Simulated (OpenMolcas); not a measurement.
## Run report: V⁴⁺, multiconfigurational calculation

- system: V⁴⁺, among 4 point charges of −1.25 e at 2.09 Å, tetrahedron (Td), whose field is part of the energies.
- method: state-averaged CASSCF, active space 1 electron in the shell 3d, basis ANO-RCC-VDZP, DKH2 scalar Hamiltonian, spin-orbit coupling by RASSI with atomic mean-field integrals (OpenMolcas)

## Input
```
&GATEWAY
Coord
1

V 0.0 0.0 0.0
Basis=ANO-RCC-VDZP
Group=NoSym
NoMove
AngMom=0.0 0.0 0.0
AMFI
XField
4 Angstrom 0
1.206662 1.206662 1.206662 -1.250000
1.206662 -1.206662 -1.206662 -1.250000
-1.206662 1.206662 -1.206662 -1.250000
-1.206662 -1.206662 1.206662 -1.250000
&SEWARD
&RASSCF
FileOrb=start.orb
Symmetry=1
Spin=2
nActEl=1 0 0
Inactive=9
Ras2=5
CIRoot=5 5 1
SDav=5
CIMx=300
Iter=120 100
PrWF=0.3
OrbListing=Nothing
MaxOrb=0
>>> COPY $Project.JobIph JOB001
&RASSI
NrOfJobIphs=1 5
1 2 3 4 5
IphNames
JOB001
EJob
SpinOrbit
DIPRint=1.0
SOCoupling=1000.0
Subsets=2
Property=9
'ANGMOM' 1 'ANGMOM' 2 'ANGMOM' 3 'MLTPL  1' 1 'MLTPL  1' 2 'MLTPL  1' 3
'AMFI' 1 'AMFI' 2 'AMFI' 3
SOProperty=3
'ANGMOM' 1 'ANGMOM' 2 'ANGMOM' 3
```

The file start.orb holds starting orbitals from an earlier step. A driver script formed the levels outside the program, from RASSI's spin-orbit matrix and the active-space energies, averaged over the components of each term or state.

Hardware: 1 CPU thread, shared host.

Launched with:
```bash
OMP_NUM_THREADS=1 MOLCAS_MEM=1689 MOLCAS_PROJECT=a pymolcas a.inp > a.log  # once for each step of the input, in one work folder
```

## Output (extracts)
```
--- SEWARD ---
Basis set label: V.ANO-RCC...5S4P2D1F.

      Electronic valence basis set:
      ------------------
      Associated Effective Charge  23.000000 au
      Associated Actual Charge     23.000000 au
      Nuclear Model: Point charge

      Shell  nPrim  nBasis  Cartesian Spherical Contaminant
         s      21       5        X
         p      15       4        X
         d      10       2                 X
         f       6       1                 X
                  Relativistic Douglas-Kroll-Hess integrals:
                    - DKH order of Hamiltonian: 2
                    - DKH order of Properties : 0
                  Atomic mean-field integrals
--- RASSCF ---
Wave function specifications:
      -----------------------------

      Number of closed shell electrons          18
      Number of electrons in active shells       1
      Max number of holes in RAS1 space          0
      Max nr of electrons in RAS3 space          0
      Number of inactive orbitals                9
      Number of active orbitals                  5
      Number of secondary orbitals              20
      Spin quantum number                      0.5
      State symmetry                             1
Orbital specifications:
      -----------------------

      Symmetry species                           1
                                                 a
      Frozen orbitals                            0
      Inactive orbitals                          9
      Active orbitals                            5
      RAS1 orbitals                              0
      RAS2 orbitals                              5
      RAS3 orbitals                              0
      Secondary orbitals                        20
      Deleted orbitals                           0
      Number of basis functions                 34
      Number of CSFs                             5
      Number of root(s) required                 5
      Iter CI   SX   CI       RASSCF       Energy    max ROT     max BLB   max BLB  Level Ln srch  Step   QN
          iter iter root      energy       change     param      element    value   shift minimum  type update
 Nr of preliminary CI iterations:   1
        1   1    7    0  -949.47309162    0.00E+00  -3.37E-01*   7  20 1 -5.27E-01*  0.00   0.00    SX    NO
        2   1    6    0  -949.74578920   -2.73E-01* -5.40E-02    8  21 1  8.29E-02*  0.04   0.00    SX    NO
        3   1    5    0  -949.74970365   -3.91E-03* -2.52E-02    9  22 1 -1.24E-02*  0.00   0.00    SX    NO
        4   1    5    0  -949.75008446   -3.81E-04*  1.02E-02    9  22 1  5.17E-03*  0.01   0.00    SX    NO
        5   1    5    0  -949.75014494   -6.05E-05* -3.13E-03    9  22 1 -1.99E-03*  0.01   0.69    QN   YES
        6   1    4    0  -949.75016072   -1.58E-05* -6.50E-04    9  22 1 -1.23E-04*  0.01   0.99    QN   YES
        7   1    4    0  -949.75016084   -1.25E-07*  2.19E-04    9  22 1  8.66E-05   0.01   0.65    QN   YES
        8   1    3    0  -949.75016090   -5.49E-08* -4.21E-06    7  11 1  1.70E-05   0.01   1.01    QN   YES
        9   1    3    0  -949.75016090   -2.98E-10   2.11E-06    9  10 1  5.63E-06   0.01   1.46    QN   YES
      Convergence after  9 iterations
       10   1    3    0  -949.75016090   -3.88E-11   2.11E-06   12  25 1  1.53E-07   0.01   1.46    QN   YES
      Natural orbitals and occupation numbers for root  1
      sym 1:  -0.000000   0.000000  -0.000000   0.000000   1.000000
      Natural orbitals and occupation numbers for root  2
      sym 1:   0.000000  -0.000000   1.000000   0.000000   0.000000
      Natural orbitals and occupation numbers for root  3
      sym 1:   1.000000   0.000000   0.000000   0.000000  -0.000000
::    RASSCF root number  1 Total energy:   -949.75258602
::    RASSCF root number  2 Total energy:   -949.75258602
::    RASSCF root number  3 Total energy:   -949.74854415
::    RASSCF root number  4 Total energy:   -949.74854415
::    RASSCF root number  5 Total energy:   -949.74854415
--- RASSI ---
SPIN-FREE ENERGIES:
  (Shifted by EMIN (a.u.) =       -949.7525860240)

 SF State       Relative EMIN(au)   Rel lowest level(eV)    D:o, cm**(-1)      L_eff

     1             0.0000000000        0.0000000000              0.0000         2.0
     2             0.0000000000        0.0000000000              0.0000         2.0
     3             0.0040418753        0.1099850288            887.0891         2.0
     4             0.0040418753        0.1099850288            887.0891         2.0
     5             0.0040418753        0.1099850288            887.0891         2.0
     Dipole printing threshold changed to   1.00000000E+00

++ Dipole transition strengths (spin-free states):
   -----------------------------------------------
     for osc. strength at least  1.00000000E+00

  ( Max oscillator strength is only    2.8776502477131210E-009 )
--
Eigenvalues of complex Hamiltonian:
   -----------------------------------
  (Shifted by EMIN (a.u.) =       -949.7525860240)

 SO State       Relative EMIN(au)   Rel lowest level(eV)    D:o, cm**(-1)     J-value

     1            -0.0004426023        0.0000000000              0.0000         1.7
     2            -0.0004426023        0.0000000000              0.0000         1.4
     3            -0.0004426023        0.0000000000              0.0000         1.5
     4            -0.0004426023        0.0000000000              0.0000         1.0
     5             0.0039452610        0.1193998440            963.0247         2.0
     6             0.0039452610        0.1193998440            963.0247         2.0
     7             0.0039452610        0.1193998440            963.0247         1.5
     8             0.0039452610        0.1193998440            963.0247         1.5
     9             0.0051203082        0.1513745073           1220.9177         2.0
    10             0.0051203082        0.1513745073           1220.9177         2.0
Weights of the five most important spin-orbit-free states for each spin-orbit state.

 SO State  Total energy (au)           Spin-free states, spin, and weights
 -------------------------------------------------------------------------------------------------------
    1        -0.000443       2 0.5  0.8336    1 0.5  0.0655    5 0.5  0.0647    4 0.5  0.0252    3 0.5  0.0110
    2        -0.000443       1 0.5  0.4547    2 0.5  0.4444    4 0.5  0.0428    5 0.5  0.0325    3 0.5  0.0255
    3        -0.000443       2 0.5  0.4891    1 0.5  0.4101    4 0.5  0.0533    3 0.5  0.0312    5 0.5  0.0163
    4        -0.000443       1 0.5  0.8679    3 0.5  0.0668    2 0.5  0.0312    5 0.5  0.0209    4 0.5  0.0132
    5         0.003945       5 0.5  0.5985    3 0.5  0.1526    4 0.5  0.1480    2 0.5  0.0846    1 0.5  0.0163
    6         0.003945       5 0.5  0.5986    3 0.5  0.1522    4 0.5  0.1483    2 0.5  0.0846    1 0.5  0.0162
    7         0.003945       4 0.5  0.4511    3 0.5  0.4472    1 0.5  0.0846    2 0.5  0.0162    5 0.5  0.0009
    8         0.003945       4 0.5  0.4514    3 0.5  0.4469    1 0.5  0.0846    2 0.5  0.0163    5 0.5  0.0008
    9         0.005120       4 0.5  0.3333    5 0.5  0.3333    3 0.5  0.3333    1 0.5  0.0000    2 0.5  0.0000
   10         0.005120       3 0.5  0.3333    4 0.5  0.3333    5 0.5  0.3333    1 0.5  0.0000    2 0.5  0.0000
 -------------------------------------------------------------------------------------------------------
```

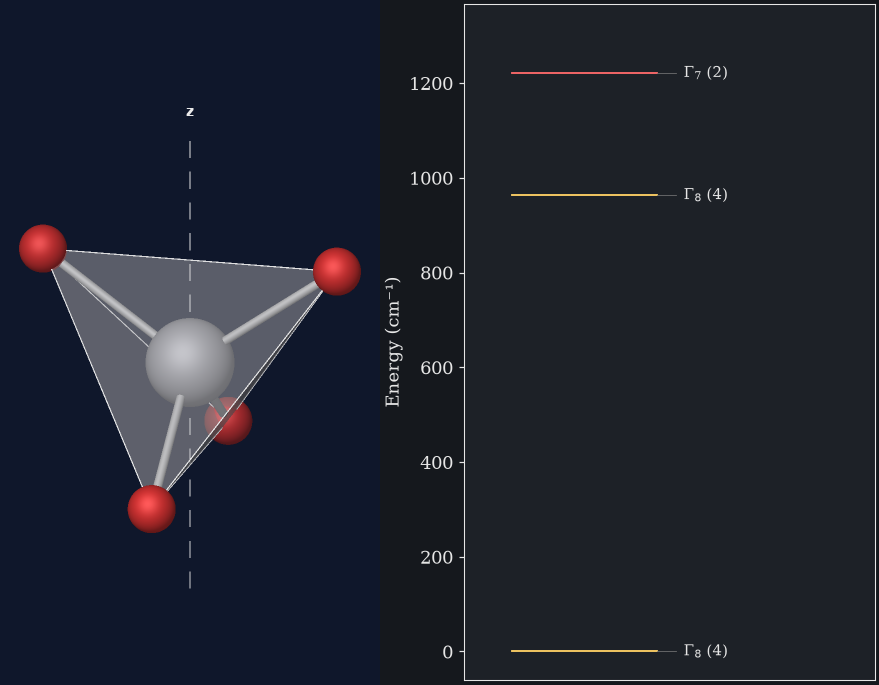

*V⁴⁺ (3d) among 4 point charges of −1.25 e at 2.09 Å, arranged as: tetrahedron (Td), with its levels. Labels give the representation in O, Td, D4 or D3 as the site allows (double group for half-integer spin) where it could be assigned and, in brackets, the degeneracy; spin-free states, where drawn, share the zero of the spin-orbit levels.*

The ground level is Γ₈, 4-fold degenerate, 100 % from states of spin multiplicity 2. The next level lies at 963 cm⁻¹ (Γ₈).

## Summary

| quantity | value |
| --- | --- |
| outcome | converged |
| energy of the lowest spin-free term | −949.75259 hartree |
| energy of the lowest spin-orbit level | −949.75303 hartree |
| largest spread among components of a term | 0.0 cm⁻¹ |
| wall time | 1.7 s |

## Remarks

Caveats: point charges lack covalency, field too small at true ligand charges.
